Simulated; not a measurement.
**CH₄O (triplet): inputs that go wrong at distance O1–H3 along a hydrogen transfer = 1.533 Å**

2 inputs are run for CH₄O (triplet) as typed; the log has to tell whether the result can be used and what must change.

The runs use an electronic-structure code, Gaussian basis; the settings change from run to run.

5 further runs of the same task are left out: 5 that didn't finish.

## 1. What is computed

The geometry derives from fragments relaxed apart (PBE0/def2-TZVP) and kept rigid, so it is no stationary point. A hydrogen atom is moved between rigid fragments.

6 atoms, charge 0, spin multiplicity 3.

Atoms are counted from 1 here; the program's logs count them from 0.

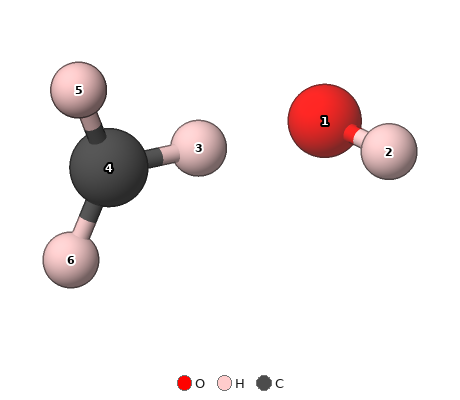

The geometry (oxygen red, hydrogen pink, carbon dark grey); atoms are numbered from 1 in the order of the file.

## 2. Input 1

Contents of in.yaml:

```yaml
crystal:
  periodic: [false, false, false]
  atoms:
    - {symbol: O, position_ang: [-1.214696, -0.029147, 0.000000]}
    - {symbol: H, position_ang: [-1.464006, 0.897428, 0.000000]}
    - {symbol: H, position_ang: [0.318304, -0.029147, 0.000000]}
    - {symbol: C, position_ang: [1.408304, -0.029147, 0.000000]}
    - {symbol: H, position_ang: [1.822772, -0.029147, 0.996161]}
    - {symbol: H, position_ang: [1.822772, -0.029147, -0.996161]}
basis:
  gaussian: {orbitals: STO-3G}
magnetization: {spin_polarized: false, initial_magnetization: 2}
hamiltonian: {xc: {name: B3LYP}}
correlation: {method: ccsd_t, frozen_orbitals: {O: 9}}
scf: {lower_state_search: light}
```

Command:

```console
$ dft run in.yaml --threads 1 --pin off --events-out ev --progress --plain --max-ram 2393MiB
```

What it wrote:

```text
Functional definition: B3LYP
  name "B3LYP"
  cite "Stephens, Devlin, Chabalowski & Frisch, J. Phys. Chem. 98, 11623 (1994) doi:10.1021/j100096a001"
  cite "Becke, Phys. Rev. A 38, 3098 (1988) doi:10.1103/PhysRevA.38.3098"
  cite "Lee, Yang & Parr, Phys. Rev. B 37, 785 (1988) doi:10.1103/PhysRevB.37.785"
  cite "Vosko, Wilk & Nusair, Can. J. Phys. 58, 1200 (1980) doi:10.1139/p80-159"
  parameter a0 = 0.2
  parameter ax = 0.72
  parameter ac = 0.81
  exchange = (1 - a0 - ax)*slater_x + ax*b88_x + a0*exact_x
  correlation = (1 - ac)*vwn_rpa_c + ac*lyp_c
Error: "frozen_orbitals" has no count for H
```

Wall time 0.06 s (1 thread of Intel Xeon Platinum 8175M at 2.50GHz, shared host).

Diagnosis: The run was refused. The frozen-orbital counts are incomplete or too large. To mend it, leave frozen_orbitals out, or give each element a count that its core has.

## 3. Input 2

Contents of in.yaml:

```yaml
crystal:
  periodic: [false, false, false]
  atoms:
    - {symbol: O, position_ang: [-1.214696, -0.029147, 0.000000]}
    - {symbol: H, position_ang: [-1.464006, 0.897428, 0.000000]}
    - {symbol: H, position_ang: [0.318304, -0.029147, 0.000000]}
    - {symbol: C, position_ang: [1.408304, -0.029147, 0.000000]}
    - {symbol: H, position_ang: [1.822772, -0.029147, 0.996161]}
    - {symbol: H, position_ang: [1.822772, -0.029147, -0.996161]}
basis:
  gaussian: {orbitals: cc-pVDZ}
magnetization: {spin_polarized: false, initial_magnetization: 2}
correlation: {method: fic_mrcisd_q, electrons: outside_noble_gas, active_space: {window: {electrons: 4, orbitals: 4}, states: [{multiplicity: 3, irrep: T2g, weights: [1]}]}}
scf: {lower_state_search: off}
```

Same command.

What it wrote:

```text
Functional definition: HF
  name "HF"
  cite "Fock, Z. Phys. 61, 126 (1930) doi:10.1007/BF01340294"
  parent pbe
  exchange = exact_x
  correlation = 0
these checks for a lower state are left out or cut short: stability, starts, cluster_reference, orbital_swaps, neighbouring_geometries, increment
847 factors; integrals over basis functions are off by at most 2.2e-7 eV
mean field evaluation 1: about -3123.7894 eV, gradient 2.6e1 eV
mean field evaluation 2: about -3123.8231 eV, gradient 2.6e1 eV
mean field evaluation 4: about -3126.9505 eV, gradient 4.6e0 eV
mean field evaluation 8: about -3127.2385 eV, gradient 4.7e-1 eV
mean field evaluation 16: about -3127.2422 eV, gradient 1.7e-6 eV
mean field -3127.24217153 eV, -114.9240300830 hartree, gradient 1.7e-6 eV, S^2 2.000000; 0 other end points of the search recorded, 0 dependent functions left out
reference -3127.24217153 eV, -114.9240300830 hartree; 10, 8 occupied and 38, 40 virtual orbitals, 847 factors
Error: the irrep T2g is not accepted for these orbitals, which take A', A'', or 1 to 2
```

It took 0.45 s on 1 thread of Intel Xeon Platinum 8175M at 2.50GHz, shared host.

Diagnosis: The run stopped with an error. The symmetry label isn't in the molecule's group. To mend it, name an irrep that the log lists.

## 4. How the runs ended

| input | level | ended | cause | time |
| --- | --- | --- | --- | --- |
| 1 | CCSD(T)/STO-3G | refused | the frozen-orbital counts are incomplete or too large | 0.06 s |
| 2 | MRCISD+Q(4,4)/cc-pVDZ | stopped by an error | the symmetry label isn't in the molecule's group | 0.45 s |

1 refused, 1 stopped by an error.
